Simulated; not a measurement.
# GeSe: electron bands

Four layers of GeSe; a = 3.782 Å and b = 4.692 Å in the plane. The plot shows bands calculated with the r²SCAN functional (a plane-wave cutoff of 500 eV and 8 × 6 × 1 k-points). Dots are the computed points. Zero is the top of the valence band.

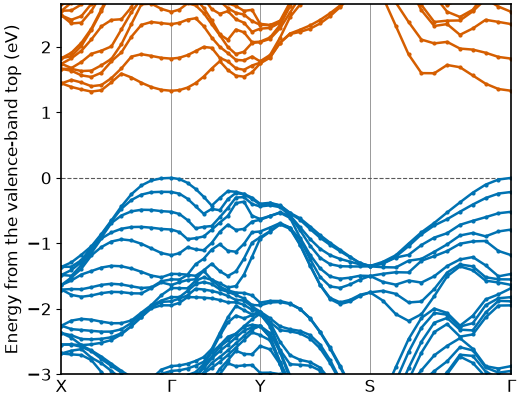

On the lines shown, the highest filled state is at Γ, the lowest empty one between X and Γ (about 27 % of the way from X). The gap between them is 1.32 eV and indirect; the smallest vertical gap is 1.33 eV, at Γ. Another minimum, at Γ, lies only 12 meV higher. The run leaves out spin–orbit coupling, which splits some of these bands by up to a few tenths of an eV.

Cost of the run (SCF and bands, r2SCAN, GeSe, 16 atoms, k-mesh 8×6×1, cutoff 500 eV): 4.1 min of wall time on 4 threads of Intel Xeon at 2.50GHz (Skylake/Cascade Lake), shared host.
